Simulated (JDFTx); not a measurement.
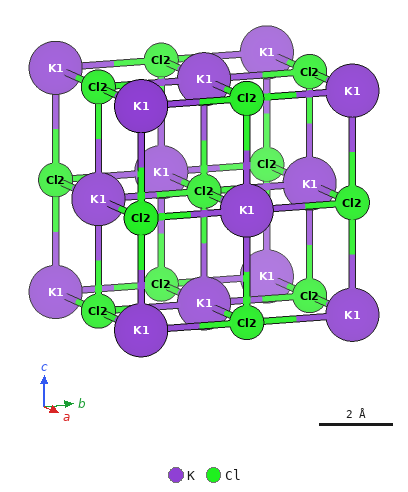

Fig. 1: The structure (ball-and-stick view of the cell 4 times as large as that of the calculation, set on its symmetry axes, seen slightly off an axis; atoms are numbered from 1 in the order of the input). Near neighbours in the crystal (not all of them lie inside the picture): K has 6 Cl at 3.15 Å; Cl has 6 K at 3.15 Å.

# Band-structure run of KCl

The run: band-structure run of KCl (2 atoms in the cell). Method and program: Kohn-Sham DFT of a periodic cell, r2SCAN, SG15-PBE-1.2, no spin polarisation (JDFTx 1.7.0 (patched build)).

The structure derives from an entry of the Crystallography Open Database.

The input:
```
lattice Face-Centered Cubic 11.8919331187
coords-type Lattice
ion K      0.0000000000     0.0000000000     0.0000000000 1
ion Cl     0.5000000000     0.5000000000     0.5000000000 1

ion-species pseudo/K.upf
ion-species pseudo/Cl.upf
elec-cutoff 40 320
elec-ex-corr mgga-x-r2scan mgga-c-r2scan
elec-smearing Fermi 0.0018374661
elec-n-bands 14
electronic-minimize nIterations 30 energyDiffThreshold 1e-06
davidson-band-ratio 1.3
forces-output-coords Cartesian
include path.kpoints
symmetries none
fix-electron-density run.$VAR

dump-name bands.$VAR
dump End Ecomponents EigStats BandEigs Kpoints Forces
```

File path.kpoints:
```
kpoint +0.0000000000 +0.0000000000 +0.0000000000 0.020000000000
kpoint +0.0714285714 +0.0000000000 +0.0714285714 0.020000000000
kpoint +0.1428571429 +0.0000000000 +0.1428571429 0.020000000000
kpoint +0.2142857143 +0.0000000000 +0.2142857143 0.020000000000
kpoint +0.2857142857 +0.0000000000 +0.2857142857 0.020000000000
kpoint +0.3571428571 +0.0000000000 +0.3571428571 0.020000000000
kpoint +0.4285714286 +0.0000000000 +0.4285714286 0.020000000000
kpoint +0.5000000000 +0.0000000000 +0.5000000000 0.020000000000
kpoint +0.5000000000 +0.0833333333 +0.5833333333 0.020000000000
kpoint +0.5000000000 +0.1666666667 +0.6666666667 0.020000000000
kpoint +0.5000000000 +0.2500000000 +0.7500000000 0.020000000000
kpoint +0.4375000000 +0.3125000000 +0.7500000000 0.020000000000
kpoint +0.3750000000 +0.3750000000 +0.7500000000 0.020000000000
kpoint +0.3281250000 +0.3281250000 +0.6562500000 0.020000000000
kpoint +0.2812500000 +0.2812500000 +0.5625000000 0.020000000000
kpoint +0.2343750000 +0.2343750000 +0.4687500000 0.020000000000
kpoint +0.1875000000 +0.1875000000 +0.3750000000 0.020000000000
kpoint +0.1406250000 +0.1406250000 +0.2812500000 0.020000000000
kpoint +0.0937500000 +0.0937500000 +0.1875000000 0.020000000000
kpoint +0.0468750000 +0.0468750000 +0.0937500000 0.020000000000
kpoint +0.0000000000 +0.0000000000 +0.0000000000 0.020000000000
kpoint +0.0833333333 +0.0833333333 +0.0833333333 0.020000000000
kpoint +0.1666666667 +0.1666666667 +0.1666666667 0.020000000000
kpoint +0.2500000000 +0.2500000000 +0.2500000000 0.020000000000
kpoint +0.3333333333 +0.3333333333 +0.3333333333 0.020000000000
kpoint +0.4166666667 +0.4166666667 +0.4166666667 0.020000000000
kpoint +0.5000000000 +0.5000000000 +0.5000000000 0.020000000000
kpoint +0.5250000000 +0.4500000000 +0.5250000000 0.020000000000
kpoint +0.5500000000 +0.4000000000 +0.5500000000 0.020000000000
kpoint +0.5750000000 +0.3500000000 +0.5750000000 0.020000000000
kpoint +0.6000000000 +0.3000000000 +0.6000000000 0.020000000000
kpoint +0.6250000000 +0.2500000000 +0.6250000000 0.020000000000
kpoint +0.5625000000 +0.2500000000 +0.6875000000 0.020000000000
kpoint +0.5000000000 +0.2500000000 +0.7500000000 0.020000000000
kpoint +0.5000000000 +0.2916666667 +0.7083333333 0.020000000000
kpoint +0.5000000000 +0.3333333333 +0.6666666667 0.020000000000
kpoint +0.5000000000 +0.3750000000 +0.6250000000 0.020000000000
kpoint +0.5000000000 +0.4166666667 +0.5833333333 0.020000000000
kpoint +0.5000000000 +0.4583333333 +0.5416666667 0.020000000000
kpoint +0.5000000000 +0.5000000000 +0.5000000000 0.020000000000
kpoint +0.4791666667 +0.4791666667 +0.5416666667 0.020000000000
kpoint +0.4583333333 +0.4583333333 +0.5833333333 0.020000000000
kpoint +0.4375000000 +0.4375000000 +0.6250000000 0.020000000000
kpoint +0.4166666667 +0.4166666667 +0.6666666667 0.020000000000
kpoint +0.3958333333 +0.3958333333 +0.7083333333 0.020000000000
kpoint +0.3750000000 +0.3750000000 +0.7500000000 0.020000000000
kpoint +0.6250000000 +0.2500000000 +0.6250000000 0.020000000000
kpoint +0.5833333333 +0.1666666667 +0.5833333333 0.020000000000
kpoint +0.5416666667 +0.0833333333 +0.5416666667 0.020000000000
kpoint +0.5000000000 +0.0000000000 +0.5000000000 0.020000000000
```

Launched with:
```bash
jdftx -c 1 -i bands.in -o bands.out
```

Output:
```
*************** JDFTx 1.7.0 (patched build) ***************

Input parsed successfully to the following command list (including defaults):
[... the input with its defaults ...]

---------- Initializing the Grid ----------
R =
[            0      5.94597      5.94597  ]
[      5.94597            0      5.94597  ]
[      5.94597      5.94597            0  ]
unit cell volume = 420.434
G =
[  -0.528357   0.528357   0.528357  ]
[   0.528357  -0.528357   0.528357  ]
[   0.528357   0.528357  -0.528357  ]
Minimum fftbox size, Smin = [  68  68  68  ]
Chosen fftbox size, S = [  70  70  70  ]

---------- Initializing tighter grid for wavefunction operations ----------
R =
[            0      5.94597      5.94597  ]
[      5.94597            0      5.94597  ]
[      5.94597      5.94597            0  ]
unit cell volume = 420.434
G =
[  -0.528357   0.528357   0.528357  ]
[   0.528357  -0.528357   0.528357  ]
[   0.528357   0.528357  -0.528357  ]
Minimum fftbox size, Smin = [  48  48  48  ]
Chosen fftbox size, S = [  48  48  48  ]

---------- Exchange Correlation functional ----------
Initialized LibXC exchange functional 'Re-regularized SCAN exchange by Furness et al'
Initialized LibXC correlation functional 'Re-regularized SCAN correlation by Furness et al'

---------- Setting up pseudopotentials ----------
Width of ionic core gaussian charges (only for fluid interactions / plotting) set to 0

Reading pseudopotential file 'pseudo/K.upf':
  'K' pseudopotential, 'PBE' functional
  Generated using ONCVPSP code by D. R. Hamann
  9 valence electrons, 0 orbitals, 6 projectors, 602 radial grid points, with lMax = 2
  Core radius for overlap checks: 2.06 bohrs.

Reading pseudopotential file 'pseudo/Cl.upf':
  'Cl' pseudopotential, 'PBE' functional
  Generated using ONCVPSP code by D. R. Hamann
  7 valence electrons, 0 orbitals, 4 projectors, 602 radial grid points, with lMax = 1
  Core radius for overlap checks: 2.06 bohrs.

Initialized 2 species with 2 total atoms.

Folded 50 k-points by 1x1x1 to 50 k-points.

---------- Setting up k-points, bands, fillings ----------
No reducable k-points.
Computing the number of bands and number of electrons
Calculating initial fillings.
nElectrons:  16.000000   nBands: 14   nStates: 50

----- Setting up reduced wavefunction bases (one per k-point) -----
average nbasis = 5075.700 , ideal nbasis = 5080.207

---------- Setting up ewald sum ----------
Optimum gaussian width for ewald sums = 2.700555 bohr.
Real space sum over 1331 unit cells with max indices [  5  5  5  ]
Reciprocal space sum over 2197 terms with max indices [  6  6  6  ]

---------- Allocating electronic variables ----------
Reading n from file 'run.n' ... done
Reading tau from file 'run.tau' ... done
Initializing wave functions:  (No orbitals for LCAO)  bandwidth-limited random numbers

----------- Band structure minimization -------------
Minimization will be done independently for each quantum number.

---- Minimization of quantum number:     0  [ +0.0000000 +0.0000000 +0.0000000 ]  0.040000000 ----
BandDavidson: Iter:   0  Eband: +0.165539057062096
BandDavidson: Iter:   1  Eband: +0.023706163107434  dEband: -1.418329e-01
BandDavidson: Iter:   2  Eband: -0.011900347501740  dEband: -3.560651e-02
BandDavidson: Iter:   3  Eband: -0.018025513701394  dEband: -6.125166e-03
[... 944 lines of inner loops ...]
BandDavidson: Iter:  14  Eband: -0.009904381190963  dEband: -1.058000e-06
BandDavidson: Iter:  15  Eband: -0.009904916364336  dEband: -5.351734e-07
BandDavidson: Converged (dEband<1.000000e-06)
	FillingsUpdate:  mu: +0.100000000  nElectrons: 16.000000

Dumping 'bands.eigStats' ...
	eMin: -1.027172 at state 0 ( [ +0.000000 +0.000000 +0.000000 ] spin 0 )
	HOMO: +0.015811 at state 20 ( [ +0.000000 +0.000000 +0.000000 ] spin 0 )
	mu  : +0.100000
	LUMO: +0.226784 at state 20 ( [ +0.000000 +0.000000 +0.000000 ] spin 0 )
	eMax: +0.487877 at state 14 ( [ +0.281250 +0.281250 -0.437500 ] spin 0 )
	HOMO-LUMO gap: +0.210973
	Optical gap  : +0.210973 at state 20 ( [ +0.000000 +0.000000 +0.000000 ] spin 0 )
Done!
```

Key numbers:

```tsv
quantity	value
outcome	converged
space group (tolerance 0.01 Å)	Fm-3m (225)
electrons treated	16
gap on the band path	5.74 eV
hardware	1 thread of Arm Neoverse V2, 24 GiB of memory available, shared host
wall time	3 min
peak memory	0.14 GiB
```

Points of doubt noted for this run: metagga forces on grid.
